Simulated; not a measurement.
# ZrNH (triplet): PBE, BLYP, r2SCAN, B97M-V, PBE0, B3LYP over vertical spin and charge gaps, def2-QZVPP

How well do these functionals follow the top wave-function level for ZrNH (triplet) over vertical spin and charge gaps?

The runs use an electronic-structure code, Gaussian basis; def2-QZVPP, all electrons in the functionals.

To be run: PBE, BLYP, r2SCAN, B97M-V, PBE0, B3LYP, at charge 0, triplet; charge 0, singlet; charge 0, quintet; charge 1, doublet; charge 1, quartet.

2 further runs of the same task are left out: 2 set aside as unsound or not needed.

### Step 1. The system

The geometry is a PBE0/def2-TZVP stationary point (not a proven minimum). No spin-orbit coupling is included. Elements past krypton take def2 core potentials.

3 atoms, charge 0, spin multiplicity 3.

Atoms are counted from 1 here; the program's logs count them from 0.

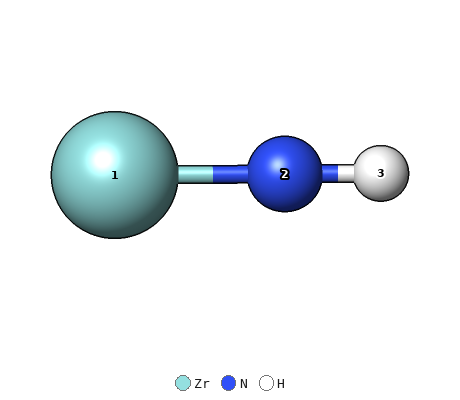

The geometry (zirconium light teal, nitrogen blue, hydrogen white); atoms are numbered from 1 in the order of the file.

No dispersion term is added; B97M-V holds VV10 nonlocal correlation. B3LYP takes the VWN-RPA correlation.

The geometry shown and the zero of energy belong to the point charge 0, triplet. The yardstick, UCCSD(T), and other wave-function levels (R restricted, U unrestricted, valence and pair active spaces) come from earlier runs.

### Step 2. PBE, charge 0, triplet

Contents of in.yaml:

```yaml
crystal:
  periodic: [false, false, false]
  atoms:
    - {symbol: Zr, position_ang: [0.000000, 0.000000, 1.530732]}
    - {symbol: N, position_ang: [0.000000, 0.000000, -0.259859]}
    - {symbol: H, position_ang: [0.000000, 0.000000, -1.270873]}
basis:
  gaussian: {orbitals: "def2-QZVPP.json"}
magnetization: {spin_polarized: true, initial_magnetization: 2}
hamiltonian: {xc: {name: PBE}}
output: {orbitals: {seedname: orbitals}}
```

Started as:

```console
dft run in.yaml --threads 2 --pin off --events-out ev --progress --plain --max-ram 24576MiB --backend cuda --devices 0, --max-vram 18GiB
```

The log of the run, cut to the lines that bear on the results:

```text
Functional definition: PBE
  name "PBE"
  cite "Perdew, Burke & Ernzerhof, Phys. Rev. Lett. 77, 3865 (1996) doi:10.1103/PhysRevLett.77.3865"
  parent pbe
[...]
607 factors; their error is unknown
[...]
mean field -2784.13112349 eV, -102.3149316366 hartree, gradient 2.3e-5 eV, S^2 2.010500; 6 other end points of the search recorded, 0 dependent functions left out
reference -2784.13116731 eV, -102.3149332469 hartree; 11, 9 occupied and 157, 159 virtual orbitals, 607 factors
Total energy: -2784.13116731 eV, -102.3149332469 hartree
```

It took 8 s on 1 × H100 (card shared with other runs) with 2 threads of AMD EPYC 7R13, shared host; peak host memory 0.79 GiB.

From the report: ⟨S²⟩ of the determinant 2.010 (pure triplet: 2.00).

### Step 3. PBE, charge 0, singlet

Edit in.yaml of step 2 so:

```diff
@@ -8,3 +8,3 @@
   gaussian: {orbitals: "def2-QZVPP.json"}
-magnetization: {spin_polarized: true, initial_magnetization: 2}
+magnetization: {spin_polarized: true, initial_magnetization: 0}
 hamiltonian: {xc: {name: PBE}}
```

Same command.

The log of the run, cut to the lines that bear on the results:

```text
Functional definition: PBE
  name "PBE"
  cite "Perdew, Burke & Ernzerhof, Phys. Rev. Lett. 77, 3865 (1996) doi:10.1103/PhysRevLett.77.3865"
  parent pbe
[...]
607 factors; their error is unknown
[...]
mean field -2784.31494681 eV, -102.3216870186 hartree, gradient 5.2e-5 eV, S^2 0.639044; 10 other end points of the search recorded, 0 dependent functions left out
reference -2784.31498543 eV, -102.3216884381 hartree; 10, 10 occupied and 158, 158 virtual orbitals, 607 factors
Total energy: -2784.31498543 eV, -102.3216884381 hartree
```

It took 7 s on 1 × H100 (card shared with other runs) with 2 threads of AMD EPYC 7R13, shared host; peak host memory 0.8 GiB.

From the report: ⟨S²⟩ of the determinant 0.639 (pure singlet: 0.00). The determinant is far from a pure spin state, so its energy mixes those of several spin states (harmless only where they are near-degenerate, as at dissociation).

From charge 0, triplet: -17.7 kJ/mol.

### Step 4. PBE, charge 0, quintet

Edit in.yaml of step 3 so:

```diff
@@ -8,3 +8,3 @@
   gaussian: {orbitals: "def2-QZVPP.json"}
-magnetization: {spin_polarized: true, initial_magnetization: 0}
+magnetization: {spin_polarized: true, initial_magnetization: 4}
 hamiltonian: {xc: {name: PBE}}
```

Same command.

The log of the run, cut to the lines that bear on the results:

```text
Functional definition: PBE
  name "PBE"
  cite "Perdew, Burke & Ernzerhof, Phys. Rev. Lett. 77, 3865 (1996) doi:10.1103/PhysRevLett.77.3865"
  parent pbe
[...]
607 factors; their error is unknown
[...]
mean field -2780.55603033 eV, -102.1835493861 hartree, gradient 2.8e-6 eV, S^2 6.003467; 15 other end points of the search recorded, 0 dependent functions left out
reference -2780.55607469 eV, -102.1835510163 hartree; 12, 8 occupied and 156, 160 virtual orbitals, 607 factors
Total energy: -2780.55607469 eV, -102.1835510163 hartree
```

Wall time 25 s (1 × H100 (card shared with other runs) with 2 threads of AMD EPYC 7R13, shared host); peak host memory 0.82 GiB.

From the report: ⟨S²⟩ of the determinant 6.003 (pure quintet: 6.00).

From charge 0, triplet: +344.9 kJ/mol.

### Step 5. PBE, charge 1, doublet

Edit in.yaml of step 4 so:

```diff
@@ -8,3 +8,4 @@
   gaussian: {orbitals: "def2-QZVPP.json"}
-magnetization: {spin_polarized: true, initial_magnetization: 4}
+total_charge: 1
+magnetization: {spin_polarized: true, initial_magnetization: 1}
 hamiltonian: {xc: {name: PBE}}
```

Same command.

The log of the run, cut to the lines that bear on the results:

```text
Functional definition: PBE
  name "PBE"
  cite "Perdew, Burke & Ernzerhof, Phys. Rev. Lett. 77, 3865 (1996) doi:10.1103/PhysRevLett.77.3865"
  parent pbe
[...]
607 factors; their error is unknown
[...]
mean field -2777.65212860 eV, -102.0768329657 hartree, gradient 8.6e-6 eV, S^2 0.755617; 8 other end points of the search recorded, 0 dependent functions left out
reference -2777.65217422 eV, -102.0768346422 hartree; 10, 9 occupied and 158, 159 virtual orbitals, 607 factors
Total energy: -2777.65217422 eV, -102.0768346422 hartree
```

Wall time 9 s (1 × H100 (card shared with other runs) with 2 threads of AMD EPYC 7R13, shared host); peak host memory 0.79 GiB.

From the report: ⟨S²⟩ of the determinant 0.756 (pure doublet: 0.75).

From charge 0, triplet: +625.1 kJ/mol.

### Step 6. PBE, charge 1, quartet

Edit in.yaml of step 5 so:

```diff
@@ -9,3 +9,3 @@
 total_charge: 1
-magnetization: {spin_polarized: true, initial_magnetization: 1}
+magnetization: {spin_polarized: true, initial_magnetization: 3}
 hamiltonian: {xc: {name: PBE}}
```

Launched as before.

The log of the run, cut to the lines that bear on the results:

```text
Functional definition: PBE
  name "PBE"
  cite "Perdew, Burke & Ernzerhof, Phys. Rev. Lett. 77, 3865 (1996) doi:10.1103/PhysRevLett.77.3865"
  parent pbe
[...]
607 factors; their error is unknown
[...]
mean field -2774.93005132 eV, -101.9767984708 hartree, gradient 7.6e-6 eV, S^2 3.752740; 12 other end points of the search recorded, 0 dependent functions left out
reference -2774.93009941 eV, -101.9768002381 hartree; 11, 8 occupied and 157, 160 virtual orbitals, 607 factors
Total energy: -2774.93009941 eV, -101.9768002381 hartree
```

It took 20 s on 1 × H100 (card shared with other runs) with 2 threads of AMD EPYC 7R13, shared host; peak host memory 0.79 GiB.

From the report: ⟨S²⟩ of the determinant 3.753 (pure quartet: 3.75).

From charge 0, triplet: +887.8 kJ/mol.

### Step 7. BLYP, charge 0, triplet

Edit in.yaml of step 6 so:

```diff
@@ -8,5 +8,3 @@
   gaussian: {orbitals: "def2-QZVPP.json"}
-total_charge: 1
-magnetization: {spin_polarized: true, initial_magnetization: 3}
-hamiltonian: {xc: {name: PBE}}
-output: {orbitals: {seedname: orbitals}}
+magnetization: {spin_polarized: true, initial_magnetization: 2}
+hamiltonian: {xc: {name: BLYP}}
```

The command is unchanged.

The log of the run, cut to the lines that bear on the results:

```text
Functional definition: BLYP
  name "BLYP"
  cite "Becke, Phys. Rev. A 38, 3098 (1988) doi:10.1103/PhysRevA.38.3098"
  cite "Lee, Yang & Parr, Phys. Rev. B 37, 785 (1988) doi:10.1103/PhysRevB.37.785"
[...]
607 factors; their error is unknown
[...]
mean field -2784.46275003 eV, -102.3271186869 hartree, gradient 6.3e-5 eV, S^2 2.005697; 6 other end points of the search recorded, 0 dependent functions left out
reference -2784.46301335 eV, -102.3271283639 hartree; 11, 9 occupied and 157, 159 virtual orbitals, 607 factors
Total energy: -2784.46301335 eV, -102.3271283639 hartree
```

It took 15 s on 1 × H100 (card shared with other runs) with 2 threads of AMD EPYC 7R13, shared host; peak host memory 0.78 GiB.

From the report: ⟨S²⟩ of the determinant 2.006 (pure triplet: 2.00).

### Step 8. BLYP, charge 0, singlet

Edit in.yaml of step 7 so:

```diff
@@ -8,3 +8,3 @@
   gaussian: {orbitals: "def2-QZVPP.json"}
-magnetization: {spin_polarized: true, initial_magnetization: 2}
+magnetization: {spin_polarized: true, initial_magnetization: 0}
 hamiltonian: {xc: {name: BLYP}}
```

The command is unchanged.

The log of the run, cut to the lines that bear on the results:

```text
Functional definition: BLYP
  name "BLYP"
  cite "Becke, Phys. Rev. A 38, 3098 (1988) doi:10.1103/PhysRevA.38.3098"
  cite "Lee, Yang & Parr, Phys. Rev. B 37, 785 (1988) doi:10.1103/PhysRevB.37.785"
[...]
607 factors; their error is unknown
[...]
mean field -2784.74460044 eV, -102.3374764983 hartree, gradient 1.3e-5 eV, S^2 0.545395; 10 other end points of the search recorded, 0 dependent functions left out
reference -2784.74485430 eV, -102.3374858277 hartree; 10, 10 occupied and 158, 158 virtual orbitals, 607 factors
Total energy: -2784.74485430 eV, -102.3374858277 hartree
```

It took 7 s on 1 × H100 (card shared with other runs) with 2 threads of AMD EPYC 7R13, shared host; peak host memory 0.8 GiB.

From the report: ⟨S²⟩ of the determinant 0.545 (pure singlet: 0.00). The determinant is far from a pure spin state, so its energy mixes those of several spin states (harmless only where they are near-degenerate, as at dissociation).

From charge 0, triplet: -27.2 kJ/mol.

### Step 9. BLYP, charge 0, quintet

Edit in.yaml of step 8 so:

```diff
@@ -8,3 +8,3 @@
   gaussian: {orbitals: "def2-QZVPP.json"}
-magnetization: {spin_polarized: true, initial_magnetization: 0}
+magnetization: {spin_polarized: true, initial_magnetization: 4}
 hamiltonian: {xc: {name: BLYP}}
```

Same command.

The log of the run, cut to the lines that bear on the results:

```text
Functional definition: BLYP
  name "BLYP"
  cite "Becke, Phys. Rev. A 38, 3098 (1988) doi:10.1103/PhysRevA.38.3098"
  cite "Lee, Yang & Parr, Phys. Rev. B 37, 785 (1988) doi:10.1103/PhysRevB.37.785"
[...]
607 factors; their error is unknown
[...]
mean field -2780.77369880 eV, -102.1915485547 hartree, gradient 7.9e-6 eV, S^2 6.002500; 12 other end points of the search recorded, 0 dependent functions left out
reference -2780.77396237 eV, -102.1915582408 hartree; 12, 8 occupied and 156, 160 virtual orbitals, 607 factors
Total energy: -2780.77396237 eV, -102.1915582408 hartree
```

Wall time 11 s (1 × H100 (card shared with other runs) with 2 threads of AMD EPYC 7R13, shared host); peak host memory 0.82 GiB.

From the report: ⟨S²⟩ of the determinant 6.003 (pure quintet: 6.00).

From charge 0, triplet: +355.9 kJ/mol.

### Step 10. BLYP, charge 1, doublet

Edit in.yaml of step 9 so:

```diff
@@ -8,3 +8,4 @@
   gaussian: {orbitals: "def2-QZVPP.json"}
-magnetization: {spin_polarized: true, initial_magnetization: 4}
+total_charge: 1
+magnetization: {spin_polarized: true, initial_magnetization: 1}
 hamiltonian: {xc: {name: BLYP}}
```

Launched as before.

The log of the run, cut to the lines that bear on the results:

```text
Functional definition: BLYP
  name "BLYP"
  cite "Becke, Phys. Rev. A 38, 3098 (1988) doi:10.1103/PhysRevA.38.3098"
  cite "Lee, Yang & Parr, Phys. Rev. B 37, 785 (1988) doi:10.1103/PhysRevB.37.785"
[...]
607 factors; their error is unknown
[...]
mean field -2778.06323540 eV, -102.0919408622 hartree, gradient 7.0e-6 eV, S^2 0.752861; 13 other end points of the search recorded, 0 dependent functions left out
reference -2778.06350355 eV, -102.0919507164 hartree; 10, 9 occupied and 158, 159 virtual orbitals, 607 factors
Total energy: -2778.06350355 eV, -102.0919507164 hartree
```

Wall time 22 s (1 × H100 (card shared with other runs) with 2 threads of AMD EPYC 7R13, shared host); peak host memory 0.79 GiB.

From the report: ⟨S²⟩ of the determinant 0.753 (pure doublet: 0.75).

From charge 0, triplet: +617.5 kJ/mol.

### Step 11. BLYP, charge 1, quartet

Edit in.yaml of step 10 so:

```diff
@@ -9,3 +9,3 @@
 total_charge: 1
-magnetization: {spin_polarized: true, initial_magnetization: 1}
+magnetization: {spin_polarized: true, initial_magnetization: 3}
 hamiltonian: {xc: {name: BLYP}}
```

The command is unchanged.

The log of the run, cut to the lines that bear on the results:

```text
Functional definition: BLYP
  name "BLYP"
  cite "Becke, Phys. Rev. A 38, 3098 (1988) doi:10.1103/PhysRevA.38.3098"
  cite "Lee, Yang & Parr, Phys. Rev. B 37, 785 (1988) doi:10.1103/PhysRevB.37.785"
[...]
607 factors; their error is unknown
[...]
mean field -2775.36886869 eV, -101.9929247116 hartree, gradient 4.9e-6 eV, S^2 3.752256; 11 other end points of the search recorded, 0 dependent functions left out
reference -2775.36913773 eV, -101.9929345988 hartree; 11, 8 occupied and 157, 160 virtual orbitals, 607 factors
Total energy: -2775.36913773 eV, -101.9929345988 hartree
```

Wall time 17 s (1 × H100 (card shared with other runs) with 2 threads of AMD EPYC 7R13, shared host); peak host memory 0.79 GiB.

From the report: ⟨S²⟩ of the determinant 3.752 (pure quartet: 3.75).

From charge 0, triplet: +877.4 kJ/mol.

### Step 12. r2SCAN, charge 0, triplet

Edit in.yaml of step 11 so:

```diff
@@ -8,4 +8,3 @@
   gaussian: {orbitals: "def2-QZVPP.json"}
-total_charge: 1
-magnetization: {spin_polarized: true, initial_magnetization: 3}
-hamiltonian: {xc: {name: BLYP}}
+magnetization: {spin_polarized: true, initial_magnetization: 2}
+hamiltonian: {xc: {name: r2SCAN}}
```

The command is unchanged.

The log of the run, cut to the lines that bear on the results:

```text
Functional definition: r2SCAN
  name "r2SCAN"
  cite "Furness, Kaplan, Ning, Perdew & Sun, J. Phys. Chem. Lett. 11, 8208 (2020) doi:10.1021/acs.jpclett.0c02405"
  cite "Furness, Kaplan, Ning, Perdew & Sun, J. Phys. Chem. Lett. 11, 9248 (2020) doi:10.1021/acs.jpclett.0c03077"
  parent r2scan
[...]
607 factors; their error is unknown
[...]
mean field -2785.24302003 eV, -102.3557930804 hartree, gradient 1.2e-5 eV, S^2 2.017520; 7 other end points of the search recorded, 0 dependent functions left out
reference -2785.24304476 eV, -102.3557939895 hartree; 11, 9 occupied and 157, 159 virtual orbitals, 607 factors
Total energy: -2785.24304476 eV, -102.3557939895 hartree
```

Wall time 22 s (1 × H100 (card shared with other runs) with 2 threads of AMD EPYC 7R13, shared host); peak host memory 0.84 GiB.

From the report: ⟨S²⟩ of the determinant 2.018 (pure triplet: 2.00).

### Step 13. r2SCAN, charge 0, singlet

Edit in.yaml of step 12 so:

```diff
@@ -8,3 +8,3 @@
   gaussian: {orbitals: "def2-QZVPP.json"}
-magnetization: {spin_polarized: true, initial_magnetization: 2}
+magnetization: {spin_polarized: true, initial_magnetization: 0}
 hamiltonian: {xc: {name: r2SCAN}}
```

The command is unchanged.

The log of the run, cut to the lines that bear on the results:

```text
Functional definition: r2SCAN
  name "r2SCAN"
  cite "Furness, Kaplan, Ning, Perdew & Sun, J. Phys. Chem. Lett. 11, 8208 (2020) doi:10.1021/acs.jpclett.0c02405"
  cite "Furness, Kaplan, Ning, Perdew & Sun, J. Phys. Chem. Lett. 11, 9248 (2020) doi:10.1021/acs.jpclett.0c03077"
  parent r2scan
[...]
607 factors; their error is unknown
[...]
mean field -2785.27015278 eV, -102.3567901909 hartree, gradient 1.5e-5 eV, S^2 0.810337; 8 other end points of the search recorded, 0 dependent functions left out
reference -2785.27017973 eV, -102.3567911812 hartree; 10, 10 occupied and 158, 158 virtual orbitals, 607 factors
Total energy: -2785.27017973 eV, -102.3567911812 hartree
```

Run time: 6.5 s. Hardware: 1 × H100 (card shared with other runs) with 2 threads of AMD EPYC 7R13, shared host; peak host memory 0.83 GiB.

From the report: ⟨S²⟩ of the determinant 0.810 (pure singlet: 0.00). The determinant is far from a pure spin state, so its energy mixes those of several spin states (harmless only where they are near-degenerate, as at dissociation).

From charge 0, triplet: -2.6 kJ/mol.

(Part 1 of 3 ends here.)
